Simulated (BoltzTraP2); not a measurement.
# MoSe₂: Seebeck coefficient across the gap

MoSe₂, hexagonal, space group P6₃/mmc (No. 194); a = 3.288 Å and c = 12.900 Å. Bands from the unnamed code with PBE, interpolated and summed by BoltzTraP2 with a constant relaxation time.

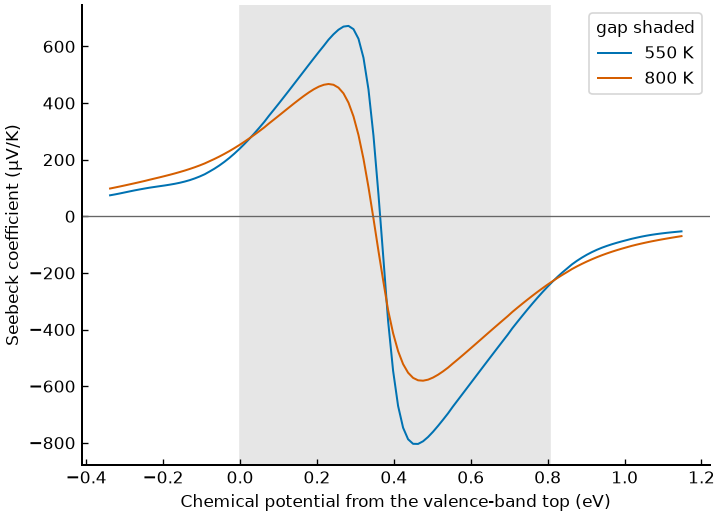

At 550 K S reaches 672 µV/K on the hole side of the gap and −804 µV/K on the electron side. It passes through zero at 0.36 eV, where the parts of holes and electrons cancel, close to the middle of the gap. The rule of Goldsmid and Sharp, E_g ≈ 2e|S|T at the largest |S|, gives 0.88 eV; the gap of these bands is 0.81 eV. PBE tends to make gaps too small, and the peaks with them. The bands have no spin–orbit coupling, which in a crystal with Mo shifts and splits the band edges somewhat.

Values given without a source come from calculations.

Wall times in the study that this comes from, which may hold more runs than are used here (PBE, MoSe2, 6 atoms), all on 4 threads of Arm Neoverse V2, shared host:

| program | run | k-mesh | cutoff | dense mesh | wall time |
| --- | --- | --- | --- | --- | --- |
| unnamed code | relaxation of atoms | 9×9×2 | 420 eV | – | 10 s |
| unnamed code | SCF, dense-mesh levels and bands, from a saved state | 9×9×2 | 420 eV | 18×18×4 | 9.7 s |
| BoltzTraP2 | BoltzTraP2 interpolation and integration | – | – | 18×18×4 | 4.8 s |
